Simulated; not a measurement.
# Relaxation around As on the Na site in NaAsF₆

As on the Na site in NaAsF₆, a crystal with space group R3̄: neutral, in a supercell of 64 atoms whose total spin moment was set to 2 μB. The atoms were relaxed with PBEsol.

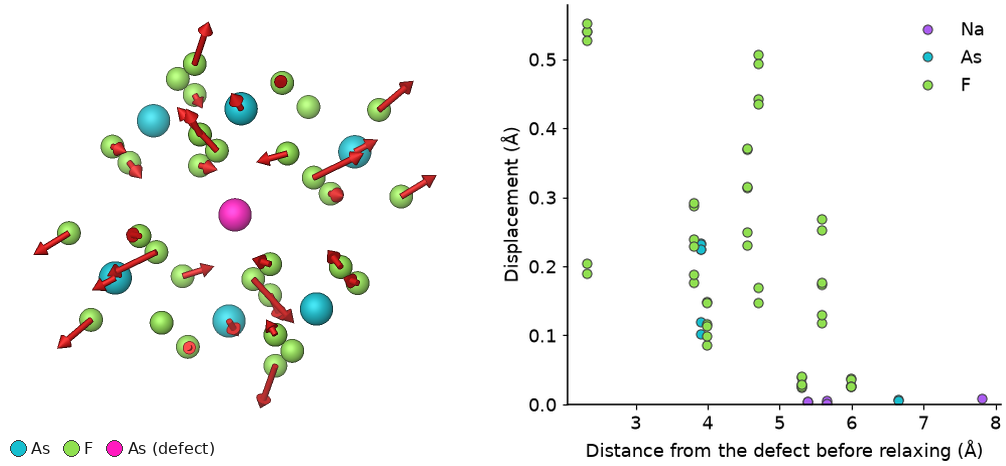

Left: the surroundings of the defect before relaxing, with arrows 3 times as long as the displacements. Right: how far each other atom moves.

The nearest neighbours of the As atom are six F. Some of them move toward it and others away: F from 2.32 Å to 2.16–2.80 Å. The largest displacement of another atom is 0.55 Å; beyond 5.4 Å, half the shortest distance between a defect and its periodic image, no atom moves by more than 0.27 Å.

Run time: 4.5 min on 4 threads of Arm Neoverse V2, shared host (relaxation of atoms, PBEsol, spin-polarised, Na7As9F48, 64 atoms, k-mesh 1×1×1, cutoff 420 eV).
